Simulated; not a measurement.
**Energy of Al₂O₃ along a strain of the cell**

System: Al₂O₃ (R3m, 5 atoms in the cell).
Method: DFT PBEsol, scalar-relativistic, plane waves, PAW, PAW set soft_1, no spin polarisation.

The 5 runs differ only in the geometry, by a strain of the cell at fixed fractional positions. Against run 3, the strain is εxx = 0.91 η, εyy = 0.91 η and εzz = η. The structure derives from a Materials Project entry.

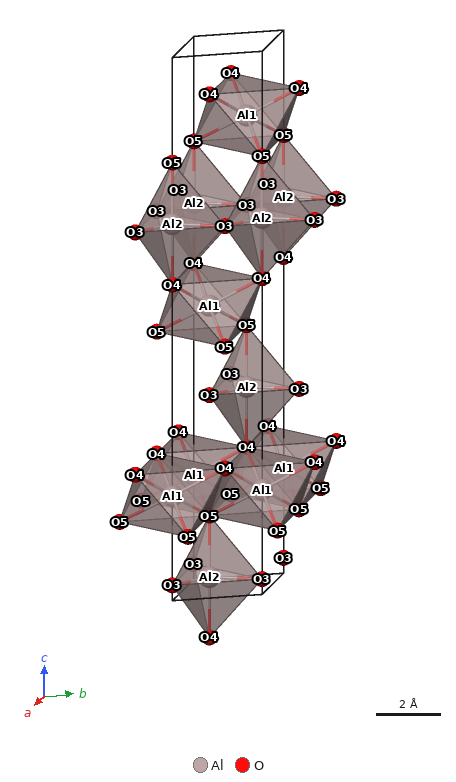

Figure 1. The structure of run 3 (polyhedral view of the cell 3 times as large as that of the calculation, set on its symmetry axes, seen slightly off an axis; polyhedra are completed across the faces of the cell; atoms are numbered from 1 in the order of the input).

**Input of run 3**
```yaml
crystal:
  lattice:
    - [1.4815, 0.8553444238, 5.889]
    - [-1.4815, 0.8553444238, 5.889]
    - [0.0, -1.7106888476, 5.889]
  atoms:
    - { symbol: Al, position: [0.8070662345, 0.8070662345, 0.8070662345] }
    - { symbol: Al, position: [0.3067220637, 0.3067220637, 0.3067220637] }
    - { symbol: O, position: [0.9717869623, 0.9717869623, 0.9717869623] }
    - { symbol: O, position: [0.4178883852, 0.4178883852, 0.4178883852] }
    - { symbol: O, position: [0.1935353343, 0.1935353343, 0.1935353343] }
basis:
  ecutwfc: 520.0
kpoints:
  mp_grid: { grid: [9, 9, 9] }
hamiltonian:
  xc: pbesol
  pseudopotentials: { kind: paw, paw: { folder: soft_1 } }
scf:
  occupations: { method: gaussian, width: 0.05 }
output:
  forces: true
  stress: true
  eigenvalues: true
```

Command:
```bash
dft run input.yaml --threads 1 --pin off --max-ram 2048MiB --backend cpu --events-out ev --progress --plain --runs-dir out
```

Run 4 differs from it as follows:
```diff
-    - [1.4815, 0.8553444238, 5.889]
-    - [-1.4815, 0.8553444238, 5.889]
-    - [0.0, -1.7106888476, 5.889]
+    - [1.53425, 0.8857996505, 6.1199333333]
+    - [-1.53425, 0.8857996505, 6.1199333333]
+    - [0.0, -1.771599301, 6.1199333333]
```

**Results, with one run withheld**

```tsv
run	strain parameter η (%)	free energy per atom, from the lowest run given (meV)	pressure (GPa)	gap on the mesh (eV)
1	−5.8825	255.92	61.81	5.90
2	−3.9233	118.13	38.54	5.36
3	0.0000	0.00	4.91	4.34
4	3.9208	?	?	?
5	5.8823	111.72	−23.36	2.97
```

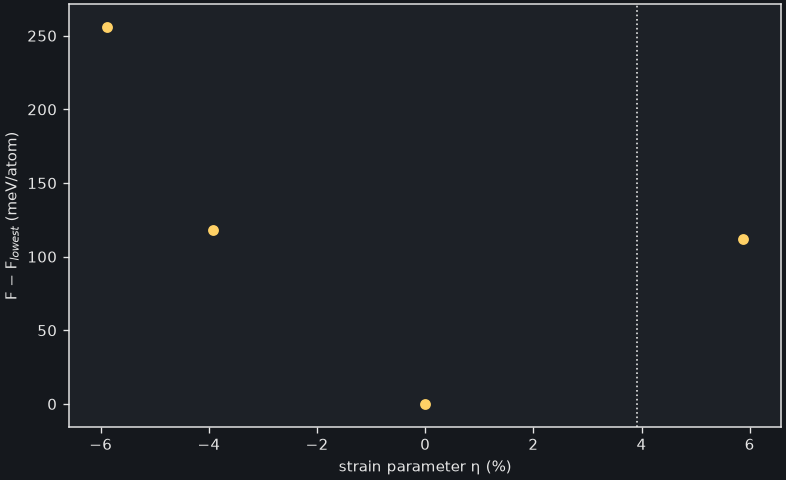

Figure 2. Free energy per atom of the runs given; the dotted line marks run 4.

Fit the runs given and predict run 4.

A quadratic polynomial in the coordinate, fitted to the 4 runs given, misses them by at most 7.19 meV per atom. With x = η + 0.9809, it reads F = 12.806 − 22.405 x + 5.3815 x² (meV per atom). At run 4 it gives 32.28 meV per atom, and the run itself gives 43.85. The fit has its minimum at η = 1.1008 %. So low a polynomial doesn't follow these energies more closely. The gap on the mesh goes, without turning, from 5.90 eV in run 1 to 2.97 eV in run 5; run 4 has 3.40 eV. These are gaps of this functional on this mesh, which can miss the band edges; they aren't the measured gap.

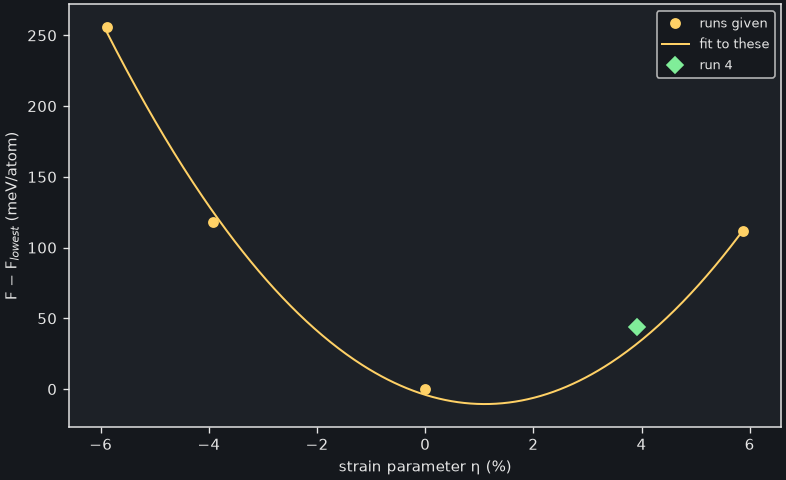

Figure 3. The fit and the withheld run.

**Output, shortened to warnings, some set-up lines, iterations and results (run 4)**
```
Warning: [file] the record states the generating functional pbe (its physics header spells it `PBE`), which answers neither for hamiltonian.xc's functional nor for the pbesol family's — results may be inconsistent (PPs are generated against a specific XC)
Warning: [file] the record states the generating functional pbe (its physics header spells it `PBE`), which answers neither for hamiltonian.xc's functional nor for the pbesol family's — results may be inconsistent (PPs are generated against a specific XC)
Basis set: ecut = 520 eV, 1367 PW (Γ), FFT grids on a1−a3, a2−a3, a3, exchange–correlation on 48×48×96 points (8 copies of the dense FFT grid, shifted against one another)
Symmetry: 6 space group operations
k-points: 85 of 729 (time reversal used)
Initial density: superposition of atomic densities (chi_scale 0.1, normalization cell, long waves kept (reshape's long-wave potential 0.01 eV rms))
[...]
SCF iter   1: F=—  HF=-2740.354880 eV  |F-HF|=—  |Δ(HF+E_count)|=         —  Δρ=1.09e-1  dr2=6.20e0  ethr=3.10e-3  ⟨swp⟩=6.0  Hψ=7907  notcnv=0
SCF iter   2: F=—  HF=-2738.701548 eV  |F-HF|=—  |Δ(HF+E_count)|=    1.65e0  Δρ=3.13e-2  dr2=3.34e-1  ethr=3.10e-3  ⟨swp⟩=2.6  Hψ=3548  notcnv=0  defer=85
SCF iter   3: F=—  HF=-2738.640409 eV  |F-HF|=—  |Δ(HF+E_count)|=   6.11e-2  Δρ=1.13e-2  dr2=4.16e-2  ethr=1.39e-3  ⟨swp⟩=2.0  Hψ=1675  notcnv=0  defer=85
SCF iter   4: F=—  HF=-2738.637132 eV  |F-HF|=—  |Δ(HF+E_count)|=   3.28e-3  Δρ=8.19e-4  dr2=2.12e-4  ethr=1.73e-4  ⟨swp⟩=3.0  Hψ=2626  notcnv=0  defer=85
SCF iter   5: F=—  HF=-2738.637113 eV  |F-HF|=—  |Δ(HF+E_count)|=   1.89e-5  Δρ=2.51e-4  dr2=1.32e-5  ethr=8.85e-7  ⟨swp⟩=2.0  Hψ=2135  notcnv=0
SCF iter   6: F=—  HF=-2738.637096 eV  |F-HF|=—  |Δ(HF+E_count)|=   1.70e-5  Δρ=5.53e-5  dr2=1.10e-6  ethr=5.51e-8  ⟨swp⟩=2.0  Hψ=2119  notcnv=0
SCF iter   7: F=-2738.637095 eV  HF=-2738.637095 eV  |F-HF|=2.28e-8  |Δ(HF+E_count)|=   2.54e-7  Δρ=1.19e-5  dr2=3.97e-8  ethr=4.17e-10  ⟨swp⟩=5.4  Hψ=6627  notcnv=0
SCF 1 converged in 7 iterations: F = -2738.637095 eV  dr2 = 3.97e-8
SCF converged after 7 iterations
Free energy (F): -2738.637095 eV
Harris-Foulkes:  -2738.637095 eV  (|F-HF|=2.28e-8)
Internal energy: -2738.637095 eV  (E = F + TS)
E sigma→0 (E₀):  -2738.637095 eV
Fermi energy:    8.058985 eV
--- Per-component energies (eV) ---
  E_band       = -7.087882
  E_kinetic    = 556.903908
  E_local      = -1069.136046  (includes V_loc(G=0)·N_el)
  E_nonlocal   = 175.558075
  E_hartree    = 400.187450
  E_xc         = -288.936431
  E_vxc        = -333.748275  (∫ρ·V_xc dr)
  E_paw        = -1384.449999  (= ΣΔE_a)
  E_vpaw       = -137.035065  (= ΣTr[D̂ρ^β])
  E_aug_tail   = 0.000645  (compensation charges beyond the density's cutoff)
  E_ewald      = -1128.908839
  E_core_change = 0.144142  (= ΣΔE_core)
  E_smearing   = -0.000000  (= −TS)
  E_closure    = 0.000000  (closes the sum)
  Σ components = -2738.637095   (vs F -2738.637095, Δ=0.00e0)
--- Forces (eV/Å), atoms counted from 1 ---
  atom   1  Al    -0.00000000    -0.00000000    -0.09680709
  atom   2  Al     0.00000000    -0.00000000     0.11453961
  atom   3  O     -0.00000000     0.00000000     0.02357668
  atom   4  O     -0.00000000     0.00000000     0.13963643
  atom   5  O      0.00000000    -0.00000000    -0.18093825
  max |Σ_I F_I| component: 7.37e-6 eV/Å
--- Stress (GPa, compression-positive) ---
      -13.501393      -0.000000      -0.000000
       -0.000000     -13.501393      -0.000000
       -0.000000      -0.000000     -21.542824
  P = ⅓ Tr σ = -16.1819 GPa (-161.819 kbar)
```

The program warns: the PAW datasets were made with another functional.

Run times: 5 timed runs behind this (PBEsol single point; inputs of 5 atoms) took 3.5 to 3.9 s of wall time each (median 3.6 s), on one thread of Intel Xeon 6975P-C (Granite Rapids). The hosts were shared with other jobs. The program was a development build.
